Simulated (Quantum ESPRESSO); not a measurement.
# HfS2 (P-3m1): functionals and potentials for phonons, part 5 of 5

Aim: how far do the phonons of HfS2 (P-3m1) hang on the functional and the potentials?

Quantum ESPRESSO 7.5; DFT LDA, scalar-relativistic, plane waves, PseudoDojo norm-conserving pseudopotentials.

So far, highest mode moved by the LO-TO term (cm⁻¹): step 7 (modes along a direction of q (1 0 0)) 300; step 8 (q direction 0×0×1) 327; step 9 (q direction 1×1×1) 320; step 16 (PBE PseudoDojo norm-conserving, cell volume +25.1 %, q …) 314.

**19. Zone-centre response, PBEsol, PseudoDojo NC**

Level of this step: DFT PBEsol, scalar-relativistic, plane waves, PseudoDojo norm-conserving pseudopotentials (Quantum ESPRESSO).

It starts from a fresh copy of the ground state of step 18.

The input, ph.in:

```
phonons
 &inputph
    prefix='x',
    outdir='./tmp',
    fildyn='g.dyn',
    tr2_ph=1.0d-18,
    epsil=.true.,
 /
0.000000000000 0.000000000000 0.000000000000
```

Started as:

```console
$ OMP_NUM_THREADS=1 mpirun -n 4 ph.x -nk 4 -in ph.in > ph.out
```

Log:

```text
[banners, grids, parts of the stress and lines that vanish by symmetry left out]
[banner, memory and clock lines left out]
Program PHONON v.7.5

[...]
Exchange-correlation= PBESOL
                           (   1   4  10   8   0   0   0)
[...]
kinetic-energy cut-off    =      58.0000  Ry
     charge density cut-off    =     232.0000  Ry
     convergence threshold     =      1.0E-18
[...]
Exchange-correlation= PBESOL
                           (   1   4  10   8   0   0   0)
[...]
q = (   0.0000000   0.0000000   0.0000000 )
     13 Sym.Ops. (with q -> -q+G )
     G cutoff =  270.8641  (  26839 G-vectors)     FFT grid: ( 36, 36, 60)
     number of k points=    43
[...]
Mode symmetry, D_3d (-3m)  point group:
[...]
Dielectric constant
[...]
End of electric fields calculation
          Dielectric constant in cartesian axis
          (      11.183773411       0.000000000       0.000000000 )
[...]
atom    2  S     Mean Z*:       -2.61158
[...]
atom    3  S     Mean Z*:       -2.61158
[...]
q = (    0.000000000   0.000000000   0.000000000 )
[...]
freq (    1) =      -0.090373 [THz] =      -3.014504 [cm-1]
     freq (    2) =      -0.085642 [THz] =      -2.856716 [cm-1]
     freq (    3) =      -0.085642 [THz] =      -2.856716 [cm-1]
     freq (    4) =       4.510175 [THz] =     150.443254 [cm-1]
     freq (    5) =       4.510175 [THz] =     150.443254 [cm-1]
     freq (    6) =       7.712693 [THz] =     257.267760 [cm-1]
     freq (    7) =       7.712693 [THz] =     257.267760 [cm-1]
     freq (    8) =       9.152431 [THz] =     305.292224 [cm-1]
     freq (    9) =       9.706900 [THz] =     323.787345 [cm-1]
[...]
Mode symmetry, D_3d (-3m)  point group:
     freq (   1-   1) =         -3.0  [cm-1]   --> A_2u L_2'       I
     freq (   2-   3) =         -2.9  [cm-1]   --> E_u  L_3'       I
     freq (   4-   5) =        150.4  [cm-1]   --> E_u  L_3'       I
     freq (   6-   7) =        257.3  [cm-1]   --> E_g  L_3        R
     freq (   8-   8) =        305.3  [cm-1]   --> A_2u L_2'       I
     freq (   9-   9) =        323.8  [cm-1]   --> A_1g L_1        R
```

Run time: 8 min. Hardware: 4 MPI ranks of Intel Xeon at 2.70GHz, shared host; 32 min of CPU time.

This step gave:

| Property | Result |
| --- | --- |
| miss of the charge sum rule | 0.07709 e |
| largest acoustic frequency at the zone centre before the sum rule | -3.01 cm⁻¹ |
| highest optical zone-centre mode (no LO-TO term) | 323.8 cm⁻¹ |
| lowest optical zone-centre mode | 150.4 cm⁻¹ |
| mean high-frequency dielectric constant | 9.224 |
| largest Born charge in size (third of the trace) | 5.205 e |

Born charge (rows field, columns displacement), before the sum rule (e), principal values of the symmetric part by kind of site:

| atom | atoms with these values | low | middle | high | mean |
| --- | --- | --- | --- | --- | --- |
| Hf1 | 1 | 1.86 | 6.88 | 6.88 | 5.21 |
| S2 | 2 | -3.48 | -3.48 | -0.93 | -2.63 |

In full for Hf1:

```
6.88 0.00 0.00
0.00 6.88 0.00
0.00 0.00 1.86
```

The acoustic modes at Γ come out as far as 3.0 cm⁻¹ from zero, where they should vanish, a small numerical error; the Born charges miss their sum rule by 0.077 e, too much: mesh or cutoff is short for the field response.

**20. Zone-centre analysis, PBEsol, PseudoDojo NC**

The input, dynmat.in:

```
 &input
    fildyn='g.dyn',
    asr='crystal',
    fileig='dynmat.eig',
    lperm=.true.,
 /
```

Started as:

```console
$ dynmat.x -in dynmat.in > dynmat.out
```

Log:

```text
[banners, grids, parts of the stress and lines that vanish by symmetry left out]
[banner, memory and clock lines left out]
Program DYNMAT v.7.5

     Reading Dynamical Matrix from file g.dyn
     ...Force constants read
     ...epsilon and Z* read
     Acoustic Sum Rule: || Z*(ASR) - Z*(orig)|| =    6.303973E-02
     Acoustic Sum Rule: ||dyn(ASR) - dyn(orig)||=    1.738351E-04
     A direction for q was not specified:TO-LO splitting will be absent

     Polarizability (A^3 units)
     multiply by 0.267291 for Clausius-Mossotti correction
        53.832196    0.000000    0.000000
         0.000000   53.832196    0.000000
[...]
IR activities are in (D/A)^2/amu units

# mode   [cm-1]    [THz]      IR
    1     -0.00   -0.0000    0.0000
    2     -0.00   -0.0000    0.0000
[...]
8    305.27    9.1519    1.6976
    9    323.79    9.7069    0.0000

Electronic dielectric permittivity tensor (relative, adimensional)
[...]
... with zone-center polar mode contributions
[...]
-0.000000   44.265380   -0.000000
         0.000000   -0.000000    5.888507

[end of the log left out, with the tail of the file of modes that dynmat.x writes under the same name]
```

The job ended after 0.74 s (1 thread).

This step gave:

| Property | Result |
| --- | --- |
| mean static dielectric constant | 31.47 |

Unit eigenvectors of the mass-weighted matrix after the sum rule; no LO-TO term. Modes at Γ, with each element's share of the kinetic energy:

| mode | frequency (cm⁻¹) | symmetry | Hf % | S % |
| --- | --- | --- | --- | --- |
| 1 | 0.0 | acoustic | 74 | 26 |
| 2 | 0.0 | acoustic | 74 | 26 |
| 3 | 0.0 | acoustic | 74 | 26 |
| 4 | 150.4 | Eu | 26 | 74 |
| 5 | 150.4 | Eu | 26 | 74 |
| 6 | 257.3 | Eg | 0 | 100 |
| 7 | 257.3 | Eg | 0 | 100 |
| 8 | 305.3 | A2u | 26 | 74 |
| 9 | 323.8 | A1g | 0 | 100 |

With PBEsol and PseudoDojo NC the highest optical mode lies at 324 cm⁻¹, -3.3 % from the first level, in a cell 7.3 % larger.

**21. Check by a frozen phonon, PBEsol, PseudoDojo NC**

The atoms are moved along one mode, by 0.015 Å at most in any Cartesian component, and the restoring forces give its frequency without the response code: a check of the response kernel of this functional.

The input, frozen.in:

```
 &control
    calculation='scf',
    prefix='x',
    outdir='./tmp',
    pseudo_dir='./pseudo',
    tprnfor=.true.,
 /
 &system
    ibrav=4,
    celldm(1)=6.78909099,
    celldm(3)=1.65414777,
    nat=3,
    ntyp=2,
    ecutwfc=58.0,
    occupations='fixed',
    nbnd=14,
 /
 &electrons
    conv_thr=1.0d-11,
    mixing_beta=0.7,
    electron_maxstep=100,
 /
ATOMIC_SPECIES
 Hf    178.4900  Hf.upf
 S      32.0600  S.upf
ATOMIC_POSITIONS crystal
 Hf     0.000000000   0.000000000   0.000000000
 S      0.666666667   0.333333333   0.759043862
 S      0.333333333   0.666666667   0.240956138
K_POINTS automatic
 9 9 4 0 0 0
```

Started as:

```console
$ OMP_NUM_THREADS=1 mpirun -n 4 pw.x -nk 4 -in frozen.in > frozen.out
```

Log:

```text
[banners, grids, parts of the stress and lines that vanish by symmetry left out]
[banner, memory and clock lines left out]
Program PWSCF v.7.5

[...]
kinetic-energy cutoff     =      58.0000  Ry
     charge density cutoff     =     232.0000  Ry
     scf convergence threshold =      1.0E-11
[...]
Exchange-correlation= PBESOL
                           (   1   4  10   8   0   0   0)
[...]
12 Sym. Ops., with inversion, found
[...]
number of k points=    43
[...]
End of self-consistent calculation
[...]
highest occupied, lowest unoccupied level (ev):     7.2472    8.2735
!    total energy              =    -157.18285208 Ry
[...]
convergence has been achieved in  13 iterations
[...]
atom    1 type  1   force =     0.00000000   -0.00000000    0.00000000
     atom    2 type  2   force =     0.00000000    0.00000000   -0.00726390
     atom    3 type  2   force =     0.00000000    0.00000000    0.00726390
     Total force =     0.010273     Total SCF correction =     0.000002

     XML data file, charge density, pseudopotentials, collected wavefunctions
```

It took 25 s on 4 MPI ranks; 100 s of CPU time.

Read from the output:

```
gap on the k-mesh              : 1.026 eV
frequency from the forces      : 324.9 cm⁻¹
frequency from linear response : 323.8 cm⁻¹
```

The forces give 324.9 cm⁻¹ against 323.8 cm⁻¹ from linear response after the sum rule.

**22. Check by a frozen phonon, PBEsol, PseudoDojo NC**

The atoms are moved along one mode, by 0.015 Å at most in any Cartesian component, and the restoring forces give its frequency without the response code: a check of the response kernel of this functional.

frozen.in: that of step 21 with these lines changed.

```diff
@@ -26,5 +26,5 @@
 ATOMIC_POSITIONS crystal
- Hf     0.000000000   0.000000000   0.000000000
- S      0.666666667   0.333333333   0.759043862
- S      0.333333333   0.666666667   0.240956138
+ Hf     0.000207411  -0.001732127   0.000000000
+ S      0.666089732   0.338154452   0.756519776
+ S      0.332756399   0.671487786   0.243480224
 K_POINTS automatic
```

Log:

```text
[banners, grids, parts of the stress and lines that vanish by symmetry left out]
[banner, memory and clock lines left out]
Program PWSCF v.7.5

[...]
kinetic-energy cutoff     =      58.0000  Ry
     charge density cutoff     =     232.0000  Ry
     scf convergence threshold =      1.0E-11
[...]
Exchange-correlation= PBESOL
                           (   1   4  10   8   0   0   0)
[...]
number of k points=   163
[...]
End of self-consistent calculation
[...]
highest occupied, lowest unoccupied level (ev):     7.2568    8.2546
!    total energy              =    -157.18296656 Ry
[...]
convergence has been achieved in  16 iterations
[...]
atom    1 type  1   force =    -0.00224386    0.00313584   -0.00000313
     atom    2 type  2   force =     0.00099488   -0.00161123   -0.00016887
     atom    3 type  2   force =     0.00124898   -0.00152460    0.00017200
     Total force =     0.004733     Total SCF correction =     0.000000

     XML data file, charge density, pseudopotentials, collected wavefunctions
```

Elapsed: 84 s, on 4 MPI ranks; 5.6 min of CPU time.

Numbers from this step:

| Property | Result |
| --- | --- |
| gap on the k-mesh | 0.9978 eV |
| frequency from the forces | 151 cm⁻¹ |
| frequency from linear response | 150.4 cm⁻¹ |

The forces give 151.0 cm⁻¹ against 150.4 cm⁻¹ from linear response after the sum rule.

**23. Modes along a direction of q (0 0 1)**

The input, dynmat.in:

```
 &input
    fildyn='g.dyn',
    asr='crystal',
    fileig='dynmat.eig',
    q(1)=0.0,
    q(2)=0.0,
    q(3)=1.0,
 /
```

Started as:

```console
$ dynmat.x -in dynmat.in > dynmat.out
```

Log:

```text
[banners, grids, parts of the stress and lines that vanish by symmetry left out]
[banner, memory and clock lines left out]
Program DYNMAT v.7.5

     Reading Dynamical Matrix from file g.dyn
     ...Force constants read
     ...epsilon and Z* read
     Acoustic Sum Rule: || Z*(ASR) - Z*(orig)|| =    6.303973E-02
     Acoustic Sum Rule: ||dyn(ASR) - dyn(orig)||=    1.738351E-04

     Polarizability (A^3 units)
     multiply by 0.267291 for Clausius-Mossotti correction
        53.832196    0.000000    0.000000
         0.000000   53.832196    0.000000
         0.000000   -0.000000   22.749284

     IR activities are in (D/A)^2/amu units

# mode   [cm-1]    [THz]      IR
    1     -0.00   -0.0000    0.0000
    2      0.00    0.0000    0.0000
[...]
8    321.67    9.6433    1.6976
    9    323.79    9.7069    0.0000

[end of the log left out, with the tail of the file of modes that dynmat.x writes under the same name]
```

The job ended after 0.71 s (1 thread).

This step gave:

| Property | Result |
| --- | --- |
| highest mode moved by the LO-TO term | 321.7 cm⁻¹ |

Zone-centre frequencies as printed; negative means imaginary. Modes:

| mode | frequency (cm⁻¹) |
| --- | --- |
| 1 | 0 |
| 2 | 0 |
| 3 | 0 |
| 4 | 150.4 |
| 5 | 150.4 |
| 6 | 257.3 |
| 7 | 257.3 |
| 8 | 321.7 |
| 9 | 323.8 |

The field moves one mode, from 305 to 322 cm⁻¹; the others stay.

**24. The ladder**

Crystal sum rule. Levels:

| functional | potentials | ecutwfc (Ry) | k mesh | volume (Å³/atom) | pressure (GPa) | gap (eV) | optical mode 1 (cm⁻¹) | optical mode 2 (cm⁻¹) | optical mode 3 (cm⁻¹) | optical mode 4 (cm⁻¹) | optical mode 5 (cm⁻¹) | optical mode 6 (cm⁻¹) | mean ε∞ | CPU time (s) |
| --- | --- | --- | --- | --- | --- | --- | --- | --- | --- | --- | --- | --- | --- | --- |
| LDA | PseudoDojo norm-conserving | 58 | 9x9x4 | 20.64 | -0.01 | 0.654 | 154.7 | 154.7 | 265 | 265 | 308.6 | 334.8 | 10.75 | 1362 |
| PBE | PseudoDojo norm-conserving | 58 | 9x9x4 | 25.83 | 0.01 | 1.292 | 141.7 | 141.7 | 249.8 | 249.8 | 301.8 | 314.9 | 7.125 | 2109 |
| PBEsol | PseudoDojo norm-conserving | 58 | 9x9x4 | 22.14 | 0 | 0.994 | 150.4 | 150.4 | 257.3 | 257.3 | 305.3 | 323.8 | 9.224 | 1997 |

**25. Summary of results**

```yaml
space_group_after_relaxation: P-3m1
volume_per_atom: 20.6 Å³
gap_on_the_k_mesh: 0.654 eV
highest_optical_zone_centre_mode_no_lo_to_term: 334.8 cm⁻¹
lowest_optical_zone_centre_mode: 154.7 cm⁻¹
highest_mode_moved_by_the_lo_to_term_probably_not_converged_in_the_k_mesh: 326.9 cm⁻¹
mean_high_frequency_dielectric_constant_probably_not_converged_in_the_k_mesh: 10.7
largest_born_charge_in_size_third_of_the_trace_probably_not_converged_in_the_k_mesh: 5.41 e
mean_static_dielectric_constant_probably_not_converged_in_the_k_mesh: 34.5
imaginary_optical_modes_at_the_zone_centre_first_level_no_q_mesh_in_this_session: none
highest_listed_optical_mode_lda_with_pseudodojo_nc: 334.8 cm⁻¹
highest_listed_optical_mode_pbe_with_pseudodojo_nc: 314.9 cm⁻¹
highest_listed_optical_mode_pbesol_with_pseudodojo_nc: 323.8 cm⁻¹
```

In words: Counted from their means, the levels span 22.7 % in volume and 6.1 % in the highest listed mode. Levels with a larger cell give a softer mode. ε∞ runs from 7.125 to 10.75 over the levels. At the LDA level the optical modes of HfS2 (P-3m1) at the zone centre (no LO-TO term) run from 155 to 335 cm⁻¹. Along the directions run, the highest mode that the macroscopic field moves lies at 327 cm⁻¹. Lattice motion raises the mean dielectric constant from 10.75 to 34.52. The Born charges miss their sum rule by 0.099 e, a sign that the k mesh or the cutoff is short for the field response. ε∞, the Born charges and what follows from them are probably not converged in the k mesh. Of the 6 optical modes, 3 are infrared active alone and 3 are Raman active alone; inversion symmetry keeps the two sets apart. These are harmonic frequencies at zero temperature: anharmonic shifts and linewidths and thermal expansion are left out. Spin-orbit coupling is left out, which can matter for the heavy elements here. The structure comes from a database and need not be the phase that is stable at ambient conditions.

Comparison with the measured values:

| quantity | measured | LDA PseudoDojo norm-conserving, Quantum ESPRESSO | PBE PseudoDojo norm-conserving, Quantum ESPRESSO | PBEsol PseudoDojo norm-conserving, Quantum ESPRESSO |
| --- | --- | --- | --- | --- |
| lattice constant a (Å) | 3.63 | 3.549 (-2.2 %) | 3.651 (+0.6 %) | 3.593 (-1.0 %) |
| lattice constant c (Å) | 5.86 | 5.675 (-3.2 %) | 6.714 (+14.6 %) | 5.943 (+1.4 %) |
| band gap (gap on the k-mesh) (eV) | 1.96 | 0.65 (-1.31 eV) | 1.29 (-0.67 eV) | 0.99 (-0.97 eV) |
| Raman mode, Eg (in-plane) at Gamma (cm⁻¹) | 260.8 | 265 (+1.6 %) | 250 (-4.2 %) | 257 (-1.3 %) |
| Raman mode, A1g (out-of-plane) at Gamma (cm⁻¹) | 337.4 | 335 (-0.8 %) | 315 (-6.7 %) | 324 (-4.0 %) |

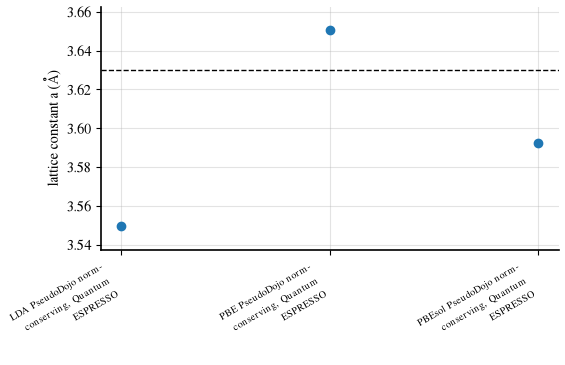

The lattice constant a by level; the dashed line is the measured value.

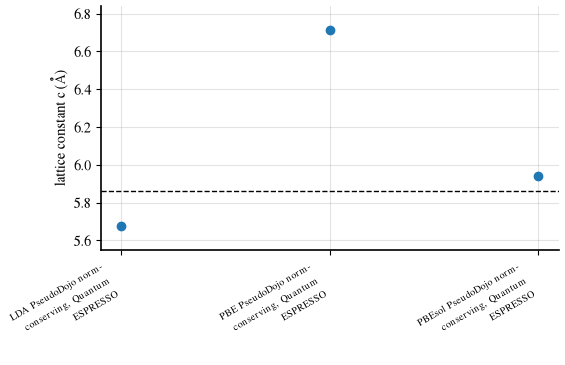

The lattice constant c by level; the dashed line is the measured value.

Measured values from pmc:9565717 (2022), arxiv:2210.12074 (2022) and arxiv:2212.05924 (2022).

Verdict: The lattice constant a is off by -2.2 % at LDA PseudoDojo norm-conserving, Quantum ESPRESSO: a clear miss. Of the levels listed, nearest comes PBE PseudoDojo norm-conserving, Quantum ESPRESSO (+0.6 %). The lattice constant c is off by -3.2 % at LDA PseudoDojo norm-conserving, Quantum ESPRESSO: a clear miss. Of the levels listed, nearest comes PBEsol PseudoDojo norm-conserving, Quantum ESPRESSO (+1.4 %). The band gap is off by -1.31 eV at LDA PseudoDojo norm-conserving, Quantum ESPRESSO. Of the levels listed, nearest comes PBE PseudoDojo norm-conserving, Quantum ESPRESSO (-0.67 eV). Local and semilocal functionals usually give gaps below the measured ones. The computed gap is read on a k-mesh, which can miss the band edges. Spin-orbit coupling, left out here, can change the gap with such heavy elements. Zero-point and thermal motion shift the measured gap. The Raman mode is off by +1.6 % at LDA PseudoDojo norm-conserving, Quantum ESPRESSO: good agreement. The Raman mode is off by -0.8 % at LDA PseudoDojo norm-conserving, Quantum ESPRESSO: good agreement. The grades are ours: good and fair within 0.7 and 1.5 % for the lattice constant a, 0.8 and 2 % for the lattice constant c and 3 and 7 % for the Raman mode. For lattice constants and Raman mode the calculation has a static lattice, without zero-point motion or thermal expansion (measured at up to 300 K). Limits of convergence are named above.

[Host names and launcher messages were left out of these logs when they were recorded.]

[Logs are printed without paths, hosts, clocks, repeated set-up lines and the standing remarks that a program may print on its own settings, such as how far it seeks lower states.]

[Hosts, paths, dates, database ids (printed as entryN), source tags and the programs' standing remarks are cut or masked in the printed files.]
